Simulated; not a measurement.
## Run report: C$_{2}$H$_{8}$Cl$_{2}$O$_{4}$W, molecular dynamics (part 1 of 2)

The run: molecular dynamics of C$_{2}$H$_{8}$Cl$_{2}$O$_{4}$W, SMILES C[O][W]([OH])([OH])([Cl])([Cl])[O]C. Method and program: RKS PBE/def2-SVP.

The geometry comes from this level: PBE0-D4/def2-TZVP. Figures and captions count atoms from 1; the log counts them from 0 in places.

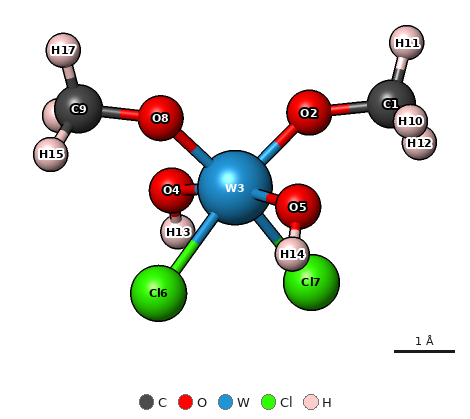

Fig. 1: The input geometry (ball-and-stick view, seen at an oblique angle; atoms are numbered from 1 in the order of the input). Sticks mark near contacts.

## Input
```yaml
crystal:
  periodic: [false, false, false]
  atoms:
    - {symbol: C, position_ang: [1.796264, -1.320870, -1.753058]}
    - {symbol: O, position_ang: [1.164694, -0.855461, -0.592451]}
    - {symbol: W, position_ang: [-0.053021, 0.446156, -0.145853]}
    - {symbol: O, position_ang: [0.742677, 1.238672, 1.384476]}
    - {symbol: O, position_ang: [-0.890366, 0.005488, -1.791382]}
    - {symbol: Cl, position_ang: [-1.781195, 2.081290, -0.041468]}
    - {symbol: Cl, position_ang: [1.292723, 2.032854, -1.304573]}
    - {symbol: O, position_ang: [-0.995212, -0.571453, 1.059526]}
    - {symbol: C, position_ang: [-1.592789, -0.393753, 2.314030]}
    - {symbol: H, position_ang: [1.047258, -1.449734, -2.539626]}
    - {symbol: H, position_ang: [2.285395, -2.270118, -1.530706]}
    - {symbol: H, position_ang: [2.534660, -0.580335, -2.074181]}
    - {symbol: H, position_ang: [1.214251, 2.073383, 1.324149]}
    - {symbol: H, position_ang: [-1.530622, 0.595249, -2.197607]}
    - {symbol: H, position_ang: [-2.491140, 0.218786, 2.193461]}
    - {symbol: H, position_ang: [-0.889455, 0.121399, 2.974545]}
    - {symbol: H, position_ang: [-1.854133, -1.371562, 2.720719]}
basis:
  gaussian: {orbitals: def2-SVP}
hamiltonian: {xc: {name: PBE}}
md: {timestep: 0.5 fs, n_steps: 20, ensemble: nve, temperature: 1000, initial_velocities: maxwell_boltzmann, seed: 479}
```

Machine: 4 CPU threads, shared host.

Launch command:
```bash
dft run in.yaml --threads 4 --pin off --events-out ev --progress --plain --max-ram 46080MiB --backend cuda --devices 0, --max-vram 37GiB
```

## The program's output
```
Functional definition: PBE
  name "PBE"
  cite "Perdew, Burke & Ernzerhof, Phys. Rev. Lett. 77, 3865 (1996) doi:10.1103/PhysRevLett.77.3865"
  parent pbe
  parameter kappa = 0.804
  parameter beta = 0.06672455060314922
  exchange = pbe_x(kappa = kappa, mu = beta*pi^2/3)
  correlation = pbe_c(beta = beta)
2049 factors; their error is unknown
mean field evaluation 1: about -37209.1121 eV, gradient 1.1e2 eV
mean field evaluation 2: about -36956.1196 eV, gradient 3.3e2 eV
mean field evaluation 4: about -37228.3083 eV, gradient 5.0e1 eV
mean field evaluation 8: about -37233.8059 eV, gradient 1.3e0 eV
mean field evaluation 16: about -37233.7171 eV, gradient 9.7e-3 eV
mean field -37233.71705410 eV, -1368.3138638182 hartree, gradient 3.2e-5 eV, S^2 0.000000; 0 other end points of the search recorded, 0 dependent functions left out
the calculation of the forces begins
reference -37233.71712518 eV, -1368.3138664305 hartree; 50, 50 occupied and 142, 142 virtual orbitals, 2049 factors
md step     0: t =     0.00 fs  T =  1000.0 K  F+E_penalty+E_count = -37233.71705410 eV  E_kin = 1.938900 eV  conserved = -37231.77815411 eV  (35 SCF iters)
these checks for a lower state are left out or cut short: starts, cluster_reference, orbital_swaps, neighbouring_geometries, increment
2049 factors; their error is unknown
mean field -37233.61682522 eV, -1368.3101804751 hartree, gradient 1.5e-5 eV, S^2 0.000000; 0 other end points of the search recorded, 0 dependent functions left out
[... from here on the field's lines of each further geometry are left out, up to the last ...]
md step     1: t =     0.50 fs  T =   949.4 K  F+E_penalty+E_count = -37233.61682522 eV  E_kin = 1.840743 eV  conserved = -37231.77608226 eV  (36 SCF iters)
md step     2: t =     1.00 fs  T =   841.1 K  F+E_penalty+E_count = -37233.39999096 eV  E_kin = 1.630744 eV  conserved = -37231.76924714 eV  (37 SCF iters)
md step     3: t =     1.50 fs  T =   727.8 K  F+E_penalty+E_count = -37233.17305828 eV  E_kin = 1.411119 eV  conserved = -37231.76193975 eV  (36 SCF iters)
md step     4: t =     2.00 fs  T =   662.7 K  F+E_penalty+E_count = -37233.04522192 eV  E_kin = 1.284997 eV  conserved = -37231.76022498 eV  (35 SCF iters)
md step     5: t =     2.50 fs  T =   659.6 K  F+E_penalty+E_count = -37233.04324744 eV  E_kin = 1.278915 eV  conserved = -37231.76433278 eV  (37 SCF iters)
md step     6: t =     3.00 fs  T =   690.0 K  F+E_penalty+E_count = -37233.10696901 eV  E_kin = 1.337900 eV  conserved = -37231.76906911 eV  (37 SCF iters)
md step     7: t =     3.50 fs  T =   716.9 K  F+E_penalty+E_count = -37233.16100539 eV  E_kin = 1.389993 eV  conserved = -37231.77101255 eV  (35 SCF iters)
md step     8: t =     4.00 fs  T =   720.8 K  F+E_penalty+E_count = -37233.16790923 eV  E_kin = 1.397506 eV  conserved = -37231.77040320 eV  (35 SCF iters)
md step     9: t =     4.50 fs  T =   701.9 K  F+E_penalty+E_count = -37233.12962560 eV  E_kin = 1.360869 eV  conserved = -37231.76875659 eV  (35 SCF iters)
md step    10: t =     5.00 fs  T =   670.2 K  F+E_penalty+E_count = -37233.06667510 eV  E_kin = 1.299427 eV  conserved = -37231.76724801 eV  (35 SCF iters)
md step    11: t =     5.50 fs  T =   636.3 K  F+E_penalty+E_count = -37233.00007194 eV  E_kin = 1.233657 eV  conserved = -37231.76641536 eV  (35 SCF iters)
md step    12: t =     6.00 fs  T =   606.6 K  F+E_penalty+E_count = -37232.94238438 eV  E_kin = 1.176099 eV  conserved = -37231.76628540 eV  (36 SCF iters)
md step    13: t =     6.50 fs  T =   582.9 K  F+E_penalty+E_count = -37232.89675782 eV  E_kin = 1.130222 eV  conserved = -37231.76653573 eV  (36 SCF iters)
md step    14: t =     7.00 fs  T =   564.6 K  F+E_penalty+E_count = -37232.86143091 eV  E_kin = 1.094743 eV  conserved = -37231.76668757 eV  (35 SCF iters)
md step    15: t =     7.50 fs  T =   551.9 K  F+E_penalty+E_count = -37232.83652874 eV  E_kin = 1.070091 eV  conserved = -37231.76643808 eV  (37 SCF iters)
md step    16: t =     8.00 fs  T =   547.7 K  F+E_penalty+E_count = -37232.82803779 eV  E_kin = 1.061981 eV  conserved = -37231.76605649 eV  (37 SCF iters)
md step    17: t =     8.50 fs  T =   555.5 K  F+E_penalty+E_count = -37232.84348024 eV  E_kin = 1.077091 eV  conserved = -37231.76638940 eV  (37 SCF iters)
md step    18: t =     9.00 fs  T =   573.7 K  F+E_penalty+E_count = -37232.88023038 eV  E_kin = 1.112329 eV  conserved = -37231.76790161 eV  (38 SCF iters)
md step    19: t =     9.50 fs  T =   593.7 K  F+E_penalty+E_count = -37232.92046892 eV  E_kin = 1.151060 eV  conserved = -37231.76940850 eV  (38 SCF iters)
the calculation of the forces begins
reference -37232.94857972 eV, -1368.2856229056 hartree; 50, 50 occupied and 142, 142 virtual orbitals, 2049 factors
2049 factors; their error is unknown
mean field evaluation 192: about -36916.5705 eV, gradient 3.5e2 eV
mean field -37232.94850827 eV, -1368.2856202801 hartree, gradient 1.6e-5 eV, S^2 0.000000; 1 other end points of the search recorded, 0 dependent functions left out
the calculation of the forces begins
reference -37232.94857972 eV, -1368.2856229056 hartree; 50, 50 occupied and 142, 142 virtual orbitals, 2049 factors
md step    20: t =    10.00 fs  T =   608.4 K  F+E_penalty+E_count = -37232.94850827 eV  E_kin = 1.179564 eV  conserved = -37231.76894397 eV  (38 SCF iters)
```

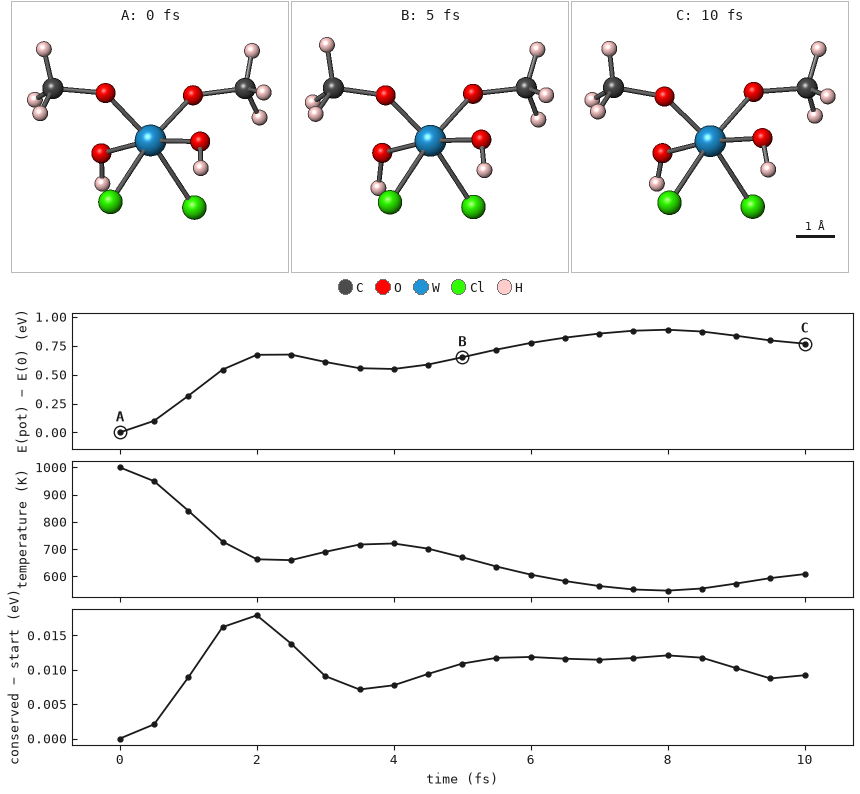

Fig. 2: Frames of the molecular dynamics (ball-and-stick, seen at a tilt) above the curves, on which the letters mark them. The trajectory kept here has 21 frames over 10 fs. The temperature starts at 1000 K, ranges from 548 to 1000 K and averages 590 K over the second half. The potential energy ends 0.769 eV above its first value. The conserved quantity stays within 0.018 eV. After an unweighted best fit of the last frame on the first, the root-mean-square displacement is 0.12 Å.

```
Total energy: -37232.94857972 eV, -1368.2856229056 hartree
Atom 0 at     1.839136    -1.327979    -1.707851 Å, force    -1.872762     1.379434    -1.649482 eV/Å
Atom 1 at     1.092240    -0.800938    -0.660607 Å, force     2.518254    -1.797103    -0.179440 eV/Å
Atom 2 at    -0.051671     0.459873    -0.150977 Å, force    -0.995731     0.630226     3.154702 eV/Å
Atom 3 at     0.786569     1.185853     1.493577 Å, force    -0.439988    -0.198846    -0.917648 eV/Å
Atom 4 at    -0.913201     0.000762    -1.768814 Å, force     1.718677    -3.162947     1.460042 eV/Å
Atom 5 at    -1.705157     2.061072    -0.059851 Å, force    -1.093129     1.001010     0.300714 eV/Å
Atom 6 at     1.241263     2.026182    -1.344735 Å, force     0.516294     0.425211    -0.143802 eV/Å
Atom 7 at    -0.938999    -0.635056     1.124155 Å, force    -0.704994    -0.082851     0.340225 eV/Å
Atom 8 at    -1.704113    -0.424016     2.337056 Å, force     1.726566    -2.452391    -0.501821 eV/Å
Atom 9 at     1.124297    -1.454277    -2.581833 Å, force     0.380969    -0.229417     0.472721 eV/Å
Atom 10 at     2.239282    -2.240887    -1.389593 Å, force     1.029142    -2.060472     0.472582 eV/Å
Atom 11 at     2.602464    -0.632202    -2.087420 Å, force     0.348790     0.397031     0.325757 eV/Å
Atom 12 at     1.012132     2.125681     1.458714 Å, force     0.320964     0.440381     0.087290 eV/Å
Atom 13 at    -1.350667     0.588603    -2.293409 Å, force    -2.484870     2.968908    -2.650164 eV/Å
Atom 14 at    -2.559706     0.102441     2.062834 Å, force    -2.261608     1.347307    -0.629050 eV/Å
Atom 15 at    -1.108960     0.194527     2.987057 Å, force     0.690898     0.560396     0.831488 eV/Å
Atom 16 at    -2.013978    -1.400144     2.860959 Å, force     0.602527     0.834124    -0.774115 eV/Å
Dipole moment:     0.043826    -0.470020    -0.016962 e Å
```

## Trajectory as extended XYZ (Å, eV, eV/Å), 21 frames, from step=0 to step=20
```
17
Properties=species:S:1:pos:R:3:forces:R:3 step=0 time_fs=0.0 energy=-37233.71705 temperature=1000.0
C     1.7963   -1.3209   -1.7531   -0.1050   0.0171   0.3617
O     1.1647   -0.8555   -0.5925    0.5951  -0.6655  -0.1157
W    -0.0530    0.4462   -0.1459   -0.0799   0.6763  -0.2210
O     0.7427    1.2387    1.3845   -0.0087  -0.2970   0.6710
O    -0.8904    0.0055   -1.7914    0.1175  -0.6221  -0.3703
Cl   -1.7812    2.0813   -0.0415   -0.3509   0.2759   0.0280
Cl    1.2927    2.0329   -1.3046    0.2855   0.2746  -0.2081
O    -0.9952   -0.5715    1.0595   -0.4478  -0.5811   0.5238
C    -1.5928   -0.3938    2.3140    0.1241  -0.1747  -0.3097
H     1.0473   -1.4497   -2.5396   -0.3954  -0.0758  -0.4584
H     2.2854   -2.2701   -1.5307    0.2956  -0.5302   0.0664
H     2.5347   -0.5803   -2.0742    0.4023   0.4079  -0.2067
H     1.2143    2.0734    1.3241    0.3847   0.7004   0.0046
H    -1.5306    0.5952   -2.1976   -0.5227   0.4647  -0.3861
H    -2.4911    0.2188    2.1935   -0.4922   0.3553  -0.0426
H    -0.8895    0.1214    2.9745    0.3695   0.2909   0.3876
H    -1.8541   -1.3716    2.7207   -0.1717  -0.5165   0.2753
17
Properties=species:S:1:pos:R:3:forces:R:3 step=1 time_fs=0.5 energy=-37233.61682 temperature=949.4
C     1.7972   -1.3195   -1.7517    0.5421  -0.6829   0.9578
O     1.1580   -0.8504   -0.5948    0.8485  -0.8145  -0.2475
W    -0.0529    0.4467   -0.1463   -0.1792   0.8019   0.0199
O     0.7446    1.2353    1.3898    0.0191  -0.2148   0.5807
O    -0.8919    0.0066   -1.7893    1.4390  -1.8850   0.4774
Cl   -1.7770    2.0799   -0.0425   -0.3866   0.3054   0.0393
Cl    1.2899    2.0323   -1.3064    0.3004   0.2876  -0.2083
O    -0.9911   -0.5737    1.0613   -0.5363  -0.6222   0.6541
C    -1.5981   -0.3995    2.3168   -0.0043   1.4184  -0.6968
H     1.0656   -1.4388   -2.5337   -0.8298  -0.2336  -0.8448
H     2.2938   -2.2917   -1.5122   -0.0947   0.2409  -0.1599
H     2.5332   -0.5865   -2.0877    0.5009   0.4714  -0.1039
H     1.2035    2.0793    1.3290    0.3356   0.6084   0.0161
H    -1.5000    0.5782   -2.1914   -1.8915   1.7273  -1.3084
H    -2.5178    0.2264    2.1816    0.2175  -0.0916   0.0677
H    -0.8911    0.1321    2.9803    0.0897   0.1108   0.1569
H    -1.8606   -1.3479    2.7227   -0.3704  -1.4276   0.5998
17
Properties=species:S:1:pos:R:3:forces:R:3 step=2 time_fs=1.0 energy=-37233.39999 temperature=841.1
C     1.7982   -1.3182   -1.7501    1.1077  -1.2203   1.4734
O     1.1515   -0.8454   -0.5971    1.1088  -0.9733  -0.3832
W    -0.0527    0.4472   -0.1467   -0.2836   0.9312   0.2585
O     0.7465    1.2319    1.3953    0.0893  -0.0441   0.4858
O    -0.8933    0.0075   -1.7871    2.6689  -3.1177   1.3375
Cl   -1.7728    2.0786   -0.0435   -0.4239   0.3373   0.0510
Cl    1.2871    2.0317   -1.3083    0.3155   0.3004  -0.2089
O    -0.9871   -0.5760    1.0631   -0.6298  -0.6619   0.7864
C    -1.6034   -0.4049    2.3194   -0.0149   2.8996  -1.0903
H     1.0819   -1.4283   -2.5299   -1.2121  -0.3772  -1.1852
H     2.3021   -2.3127   -1.4941   -0.4154   0.8826  -0.3656
H     2.5330   -0.5914   -2.1015    0.5567   0.4936   0.0153
H     1.1936    2.0866    1.3339    0.2430   0.4274   0.0322
H    -1.4738    0.5652   -2.1883   -3.1650   2.9582  -2.2395
H    -2.5439    0.2339    2.1699    0.8082  -0.4626   0.1726
H    -0.8925    0.1430    2.9864   -0.1789  -0.0748  -0.0668
H    -1.8679   -1.3276    2.7260   -0.5745  -2.2984   0.9268
17
Properties=species:S:1:pos:R:3:forces:R:3 step=3 time_fs=1.5 energy=-37233.17306 temperature=727.8
C     1.7994   -1.3171   -1.7482    1.5334  -1.5912   1.8328
O     1.1451   -0.8406   -0.5995    1.3730  -1.1400  -0.5176
W    -0.0526    0.4478   -0.1471   -0.3907   1.0608   0.4939
O     0.7485    1.2285    1.4008    0.1828   0.1881   0.3892
O    -0.8942    0.0079   -1.7847    3.3573  -3.8851   1.8818
Cl   -1.7686    2.0772   -0.0445   -0.4639   0.3735   0.0642
Cl    1.2843    2.0312   -1.3102    0.3313   0.3135  -0.2101
O    -0.9832   -0.5784    1.0651   -0.7250  -0.6984   0.9143
C    -1.6088   -0.4098    2.3219    0.0332   4.0758  -1.4224
H     1.0953   -1.4188   -2.5288   -1.4842  -0.4948  -1.4174
H     2.3093   -2.3316   -1.4768   -0.6602   1.3793  -0.5395
H     2.5341   -0.5953   -2.1153    0.5652   0.4737   0.1497
H     1.1842    2.0950    1.3388    0.1263   0.1858   0.0510
H    -1.4553    0.5594   -2.1906   -3.8943   3.7198  -2.8538
H    -2.5681    0.2402    2.1586    1.2665  -0.7485   0.2645
H    -0.8944    0.1537    2.9923   -0.4155  -0.2497  -0.2645
H    -1.8766   -1.3129    2.7316   -0.7353  -2.9628   1.1840
17
Properties=species:S:1:pos:R:3:forces:R:3 step=4 time_fs=2.0 energy=-37233.04522 temperature=662.7
C     1.8009   -1.3164   -1.7459    1.7793  -1.8157   1.9794
O     1.1389   -0.8359   -0.6020    1.6369  -1.3113  -0.6459
W    -0.0524    0.4483   -0.1475   -0.4977   1.1872   0.7259
O     0.7505    1.2252    1.4064    0.2796   0.4476   0.2935
O    -0.8947    0.0077   -1.7820    3.1762  -3.8276   1.8102
Cl   -1.7645    2.0759   -0.0455   -0.5072   0.4152   0.0794
Cl    1.2815    2.0307   -1.3122    0.3481   0.3274  -0.2117
O    -0.9794   -0.5809    1.0672   -0.8172  -0.7295   1.0306
C    -1.6141   -0.4139    2.3240    0.0623   4.7789  -1.6158
H     1.1052   -1.4105   -2.5312   -1.6005  -0.5785  -1.4890
H     2.3149   -2.3473   -1.4609   -0.8338   1.7383  -0.6777
H     2.5366   -0.5979   -2.1287    0.5280   0.4160   0.2957
H     1.1752    2.1038    1.3439    0.0060  -0.0814   0.0706
H    -1.4460    0.5624   -2.1997   -3.7525   3.6511  -2.8537
H    -2.5893    0.2448    2.1479    1.5996  -0.9538   0.3396
H    -0.8972    0.1639    2.9976   -0.6073  -0.4017  -0.4247
H    -1.8870   -1.3052    2.7401   -0.7999  -3.2623   1.2936
17
Properties=species:S:1:pos:R:3:forces:R:3 step=5 time_fs=2.5 energy=-37233.04325 temperature=659.6
C     1.8028   -1.3161   -1.7432    1.8330  -1.9200   1.8921
O     1.1330   -0.8315   -0.6046    1.8956  -1.4832  -0.7637
W    -0.0523    0.4489   -0.1479   -0.6024   1.3068   0.9534
O     0.7525    1.2219    1.4120    0.3629   0.7001   0.2010
O    -0.8946    0.0069   -1.7791    2.2145  -2.9755   1.1036
Cl   -1.7604    2.0747   -0.0464   -0.5534   0.4622   0.0964
Cl    1.2788    2.0302   -1.3141    0.3658   0.3422  -0.2136
O    -0.9757   -0.5835    1.0695   -0.9020  -0.7529   1.1290
C    -1.6194   -0.4170    2.3258    0.0133   4.9328  -1.6217
H     1.1113   -1.4035   -2.5371   -1.5441  -0.6267  -1.3766
H     2.3186   -2.3587   -1.4465   -0.9447   1.9747  -0.7799
H     2.5403   -0.5996   -2.1413    0.4513   0.3286   0.4475
H     1.1662    2.1124    1.3492   -0.1008  -0.3398   0.0889
H    -1.4458    0.5742   -2.2156   -2.8292   2.7820  -2.2196
H    -2.6066    0.2470    2.1380    1.8227  -1.0880   0.3969
H    -0.9015    0.1731    3.0019   -0.7480  -0.5228  -0.5415
H    -1.8994   -1.3054    2.7516   -0.7344  -3.1206   1.2077
17
Properties=species:S:1:pos:R:3:forces:R:3 step=6 time_fs=3.0 energy=-37233.10697 temperature=690.0
C     1.8051   -1.3161   -1.7402    1.7134  -1.9260   1.5926
O     1.1274   -0.8273   -0.6073    2.1431  -1.6511  -0.8680
W    -0.0521    0.4495   -0.1483   -0.7034   1.4163   1.1752
O     0.7545    1.2187    1.4177    0.4207   0.9168   0.1130
O    -0.8943    0.0057   -1.7760    0.8983  -1.7183   0.0363
Cl   -1.7563    2.0734   -0.0474   -0.6016   0.5128   0.1144
Cl    1.2761    2.0298   -1.3160    0.3840   0.3574  -0.2151
O    -0.9721   -0.5863    1.0719   -0.9754  -0.7667   1.2048
C    -1.6247   -0.4191    2.3273   -0.1277   4.5902  -1.4481
H     1.1136   -1.3981   -2.5463   -1.3337  -0.6438  -1.0962
H     2.3200   -2.3654   -1.4340   -1.0008   2.1027  -0.8476
H     2.5451   -0.6005   -2.1530    0.3452   0.2222   0.5980
H     1.1569    2.1202    1.3546   -0.1820  -0.5607   0.1044
H    -1.4523    0.5927   -2.2368   -1.5503   1.5034  -1.2233
H    -2.6196    0.2467    2.1291    1.9503  -1.1611   0.4366
H    -0.9076    0.1810    3.0049   -0.8359  -0.6089  -0.6128
H    -1.9136   -1.3130    2.7660   -0.5441  -2.5852   0.9356
```

Timing: the run behind this (17 atoms in its input) needed 45 s of wall time on one NVIDIA H100 GPU, with 4 threads of AMD EPYC 7R13. The machine and GPU were shared with other jobs. The program was a development build.
